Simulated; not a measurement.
## Run report: AlN, field-gradient calculation

AlN (4 atoms in the cell), computed with DFT, PBE, plane-wave PAW, default files, scalar-relativistic, no spin polarisation.

The structure derives from an entry of the Crystallography Open Database.

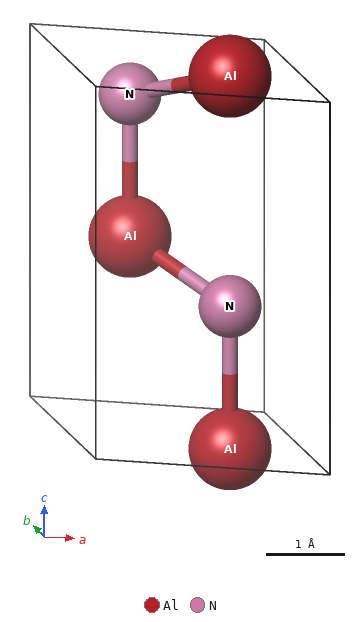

**Figure 1.** The structure as given in the input (ball-and-stick view of the cell of the calculation, seen slightly off an axis). Near neighbours in the crystal (not all of them lie inside the picture): Al has 4 N at 1.89 to 1.90 Å; N has 4 Al at 1.89 to 1.90 Å.

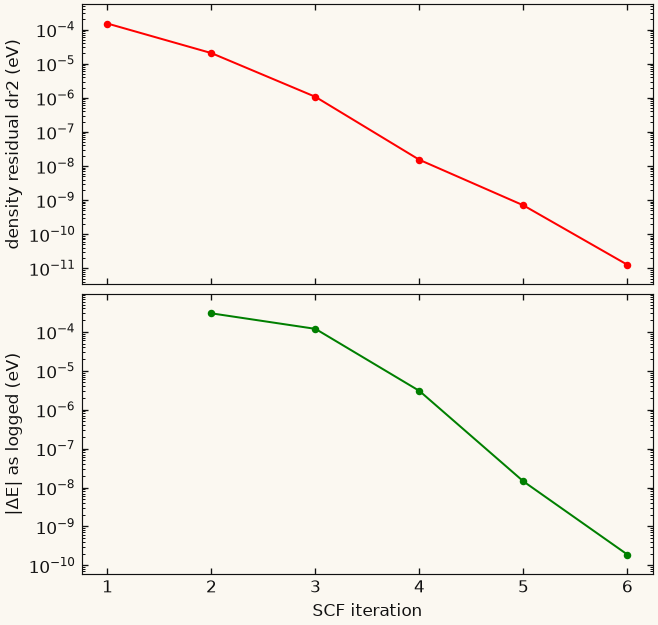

**Figure 2.** Convergence of the self-consistent field: density residual dr2 and size of the energy change against the SCF iteration. The residual falls at every step.

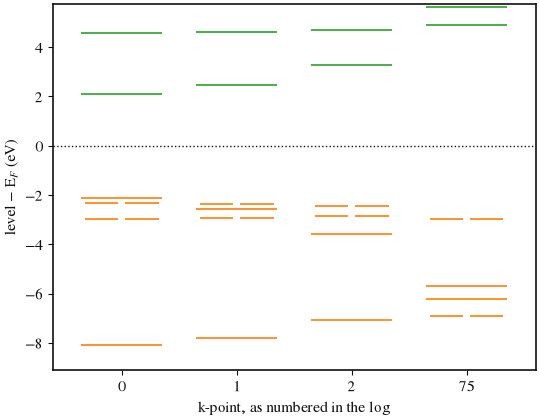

**Figure 3.** Kohn–Sham levels near the Fermi level (dotted) at the few k-points that the log prints; levels within 0.02 eV of each other stand side by side. Among these points the highest filled and lowest empty levels are 4.20 eV apart, which is the gap on the mesh.

These pictures come from the run below.

**Input**
```yaml
crystal:
  lattice:
    - [3.11, 0.0, 0.0]
    - [-1.555, 2.6933390058, 0.0]
    - [0.0, 0.0, 4.98]
  atoms:
    - { symbol: Al, position: [0.6666666667, 0.3333333333, 0.0] }
    - { symbol: Al, position: [0.3333333333, 0.6666666667, 0.5] }
    - { symbol: "N", position: [0.6666666667, 0.3333333333, 0.382] }
    - { symbol: "N", position: [0.3333333333, 0.6666666667, 0.882] }
kpoints:
  mp_grid: { grid: [12, 12, 7] }
scf:
  occupations: { method: fermi_dirac, width: 0.01 }
hamiltonian:
  xc: pbe
  pseudopotentials: { kind: paw }
output:
  forces: true
  stress: true
  populations: true
  efg:
    quadrupole_moments_barn: { Al: 0.1466, "N": 0.02044 }
    contact_densities: true
```

Run as:
```bash
dft run input.yaml --threads 1 --pin off --max-ram 3072MiB --backend cpu --events-out ev --progress --plain --runs-dir out
```

**The program's output**
```
Engine: dft, aarch64-unknown-linux-gnu
Pseudopotentials: kind: paw
Pseudopotential: Al, paw, valence charge 3, recommended cutoff 420 eV (normal), Al.paw
Pseudopotential: N, paw, valence charge 5, recommended cutoff 420 eV (normal), N.paw
Functional definition: PBE
  parameter kappa = 0.804
  parameter beta = 0.06672455060314922
  exchange = pbe_x(kappa = kappa, mu = beta*pi^2/3)
  correlation = pbe_c(beta = beta)
Crystal: 4 atoms, lattice volume = 41.714 Å³
Basis set: ecut = 420 eV, 809 PW (Γ), exchange–correlation on 48×48×72 points (8 copies of the dense FFT grid, shifted against one another)
Bands: 12, of which v1, the nominal top of the filled ones, is band 8 counted from 1 (7 counted from 0)
Symmetry: 12 space group operations
Space group: P63mc (ITA 186), of the structure as read, at distance tolerance 3.5e-5 Å
k-points: 76 of 1008 (time reversal used)
Non-local potential: Al, projectors of the file, l = 0: 2, l = 1: 2, l = 2: 1
Non-local potential: N, projectors of the file, l = 0: 2, l = 1: 2, l = 2: 1
PAW form: soft (Blöchl's): semilocal exchange-correlation on the pseudo side does not see the compensation charge
PAW one-centre angular grid: Al, 110 points (default); XC on 64 Gauss nodes
PAW one-centre angular grid: N, 110 points (default); XC on 64 Gauss nodes
Initial density: superposition of atomic densities (neutral atoms: chi_scale 0, normalization atom), corrected by the library's trained network
Initial wavefunctions: pseudopotential atomic-orbital guess
Functional: x = pbe(κ = 0.804, μ = 0.2195149727645171), c = pbe(β = 0.06672455060314922)
SCF iter   1: F=—  HF=-1848.496725 eV  |F-HF|=—  |Δ(HF+E_count)|=         —  Δρ=8.44e-4  dr2=1.51e-4  ethr=1.77e-3  ⟨swp⟩=6.4  Hψ=6288  notcnv=0
preconditioner: auto → none  [insulator: Δε(μ)=4.199 eV  Ē_g=13.143 eV  σ=0.010 eV  W_gap=1.00  n_scr=2 (ndim 8)  ℏωp=23.0 eV  f_vac=0.000  D(μ)=0.00/eV (n_scr^D=0)  ε∞_Penn≈4.1]
SCF iter   2: F=—  HF=-1848.497023 eV  |F-HF|=—  |Δ(HF+E_count)|=   2.98e-4  Δρ=4.01e-4  dr2=2.05e-5  ethr=9.42e-7  ⟨swp⟩=2.4  Hψ=2362  notcnv=0
SCF iter   3: F=—  HF=-1848.496904 eV  |F-HF|=—  |Δ(HF+E_count)|=   1.19e-4  Δρ=7.91e-5  dr2=1.07e-6  ethr=1.28e-7  ⟨swp⟩=2.3  Hψ=1503  notcnv=0
iter 4 did not close the SCF: its close was put off for the readings that it lacked (scf_convergence_deferred on its scf_iter line)
SCF iter   4: F=-1848.496907 eV  HF=-1848.496907 eV  |F-HF|=1.21e-8  |Δ(HF+E_count)|=   3.03e-6  Δρ=9.06e-6  dr2=1.52e-8  ethr=6.70e-9  ⟨swp⟩=2.0  Hψ=1510  notcnv=0
iter 5 did not close the SCF: its close was put off for the readings that it lacked (scf_convergence_deferred on its scf_iter line)
SCF iter   5: F=-1848.496907 eV  HF=-1848.496907 eV  |F-HF|=4.01e-10  |Δ(HF+E_count)|=   1.44e-8  Δρ=1.98e-6  dr2=7.02e-10  ethr=9.53e-11  ⟨swp⟩=2.4  Hψ=1497  notcnv=0
SCF iter   6: F=-1848.496907 eV  HF=-1848.496907 eV  |F-HF|=6.59e-12  |Δ(HF+E_count)|=  1.90e-10  Δρ=2.78e-7  dr2=1.27e-11  ethr=4.38e-12  ⟨swp⟩=1.0  Hψ=2643  notcnv=0
SCF 1 converged in 6 iterations: F = -1848.496907 eV  dr2 = 1.27e-11
  greatest PAW one-centre occupation: 0.788 electrons in one spin orbital (limit 2), on the N atom at site 3 (counted from 0), in its partial waves of l = 0
SCF converged after 6 iterations
Free energy (F): -1848.496907 eV
Harris-Foulkes:  -1848.496907 eV  (|F-HF|=6.59e-12)
Internal energy: -1848.496907 eV  (E = F + TS)
E sigma→0 (E₀):  -1848.496907 eV
Fermi energy:    9.274136 eV
--- Per-component energies (eV) ---
  E_band       = 30.667821
  E_kinetic    = 319.136376
  E_local      = -447.856884  (includes V_loc(G=0)·N_el)
  E_nonlocal   = 110.878251
  E_hartree    = 155.565644
  E_xc         = -203.779981
  E_vxc        = -216.065461  (∫ρ·V_xc dr)
  E_paw        = -1190.348710  (= ΣΔE_a)
  E_vpaw       = -46.555925  (= ΣTr[D̂ρ^β])
  E_aug_tail   = 0.000194  (compensation charges beyond the density's cutoff)
  E_ewald      = -592.091798
  E_smearing   = -0.000000  (= −TS)
  E_closure    = 0.000000  (closes the sum)
  Σ components = -1848.496907   (vs F -1848.496907, Δ=0.00e0)
--- Forces (eV/Å), atoms counted from 1 ---
  atom   1  Al    -0.00000000     0.00000000     0.00792635
  atom   2  Al     0.00000000     0.00000000     0.00792635
  atom   3  N      0.00000000     0.00000000    -0.00794853
  atom   4  N      0.00000000    -0.00000000    -0.00794853
  max |Σ_I F_I| component: 4.44e-5 eV/Å
--- Stress (GPa, compression-positive) ---
        4.177059       0.000000       0.000000
       -0.000000       4.177059       0.000000
        0.000000       0.000000       4.033123
  P = ⅓ Tr σ = 4.1291 GPa (41.291 kbar)
--- PAW observables at the nuclei: V_zz in 10²¹ V/m², potentials from the cell's mean, atoms counted from 1 ---
  atom   1  Al V_zz =    +0.505978   η = 0.0000   by run symmetry: allowed   C_q = +1.7936 MHz
            electrostatic potential = -1231.338514 V   contact ρ = 10081.564683 e/Å³
  atom   2  Al V_zz =    +0.505978   η = 0.0000   by run symmetry: allowed   C_q = +1.7936 MHz
            electrostatic potential = -1231.338514 V   contact ρ = 10081.564683 e/Å³
  atom   3  N  V_zz =    -0.001027   η = 0.0000   by run symmetry: allowed   C_q = -0.0005 MHz
            electrostatic potential = -516.708777 V   contact ρ = 1412.635088 e/Å³
  atom   4  N  V_zz =    -0.001027   η = 0.0000   by run symmetry: allowed   C_q = -0.0005 MHz
            electrostatic potential = -516.708777 V   contact ρ = 1412.635088 e/Å³
--- Band table (eV; the first three rows and the last of 76) ---
  k-point 0: bands = ["-8.0168", "-5.8718", "1.1786", "6.3013", "6.3013", "6.9492", "6.9492", "7.1719", "11.3752", "13.8433", "17.7902", "18.3345"]
  k-point 1: bands = ["-7.9386", "-6.0264", "1.4535", "6.3319", "6.3319", "6.7146", "6.9151", "6.9151", "11.7535", "13.8945", "17.6571", "18.3073"]
  k-point 2: bands = ["-7.7095", "-6.4152", "2.1968", "5.6764", "6.4174", "6.4174", "6.8212", "6.8212", "12.5499", "13.9733", "17.3945", "18.3168"]
  k-point 75: bands = ["-5.4765", "-5.4765", "2.3688", "2.3688", "3.0694", "3.5647", "6.3120", "6.3120", "14.1886", "14.9151", "15.0782", "15.0782"]
--- Löwdin populations: 4 sites ---
  site symbol       q [e]
     0     Al      1.9011
     1     Al      1.9011
     2      N      6.0349
     3      N      6.0349
  spilling = 0.008000 (of n_electrons = 16.000000)
```

**File populations.tsv**
```
# site	symbol	l	j	q
# orbitals = lowdin
# n_electrons = 16.000000
# spilling = 0.008000
0	Al	0_3S	-	0.556209
0	Al	1_3P	-	1.344884
1	Al	0_3S	-	0.556209
1	Al	1_3P	-	1.344884
2	N	0_2S	-	1.397582
2	N	1_2P	-	4.637326
3	N	0_2S	-	1.397582
3	N	1_2P	-	4.637326
```

**Results in brief**

```tsv
quantity	value
outcome	converged
space group (tolerance 0.01 Å)	P6₃mc (186)
electrons treated	16
free energy	−1848.4969 eV
Fermi energy	9.274 eV
gap on the k-point mesh	4.20 eV
pressure	4.13 GPa
field gradient V_zz (10²¹ V/m²)	Al 0.51, Al 0.51, N −0.0010, N −0.0010
largest force (length of the vector)	0.008 eV/Å
hardware	1 thread of Arm Neoverse N1, 54 GiB of memory available, shared host
wall time	9.6 s
peak memory	0.34 GiB
```
